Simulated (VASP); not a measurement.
# Counting the atoms in a cell of W

W, cubic, space group Fm3̄m (No. 225); a = 3.968 Å. The picture shows the structure after relaxing cell and atoms with LDA in VASP.

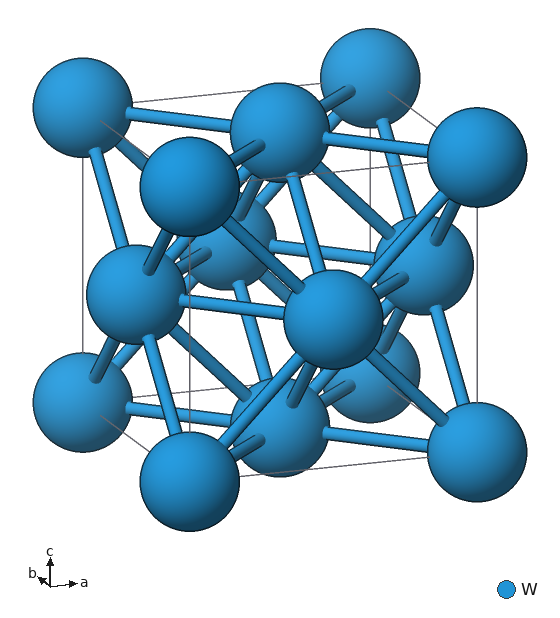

The picture shows more atoms than one cell owns: a corner is shared by eight cells, an edge by four and a face by two. That gives:

| element | place | drawn | share of each | atoms |
| --- | --- | --- | --- | --- |
| W | at a corner | 8 | 1/8 | 1 |
| W | on a face | 6 | 1/2 | 3 |

So the cell holds 4 W.

Its volume is 62.48 Å³ and the atoms in it weigh 735.36 u, so the density is 735.36 × 1.6605 / 62.48 = 19.54 g/cm³.

The relaxed cell's volume is 6.6 % smaller than the measured one. This is not the usual form of W, which has the space group Im3̄m.

Measured cost: 4.8 s on 2 MPI ranks of Intel Xeon Platinum 8559C (Emerald Rapids), shared host (VASP, cell relaxation, LDA, W, 1 atom, k-mesh 8×8×8, cutoff 400 eV).
